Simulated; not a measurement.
# In₂CdSe₄: crystal structure

In₂CdSe₄ in the tetragonal space group I4̄; a = 5.849 Å and c = 11.530 Å. This is the relaxed structure, by PBEsol.

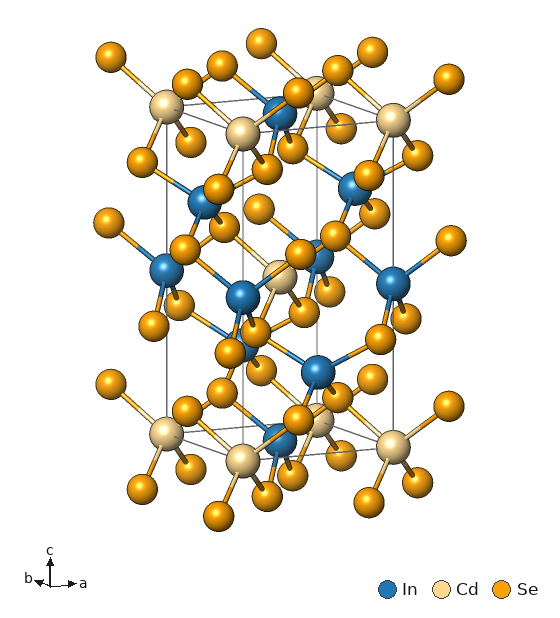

The frame is the conventional cell. Atoms beyond the cell are drawn where they complete the neighbours of those inside.

## Read from the plot

1. How many Se atoms surround each In, and how are they arranged?
2. By how many Se atoms is Cd surrounded, and in which shape?
3. And seen from Se: to which atoms is it bound?

## Answers

1. Four Se, at the corners of a tetrahedron, 2.60–2.61 Å away.
2. Four Se, at the corners of a tetrahedron, 2.64 Å away.
3. To one Cd and two In.

Whether In₂CdSe₄ takes this structure at room conditions isn't tested here.

Measured cost: 2.9 min on 1 thread of Arm Neoverse V2, shared host (cell relaxation, PBEsol, CdIn2Se4, 7 atoms, k-mesh 6×6×6, cutoff 420 eV).
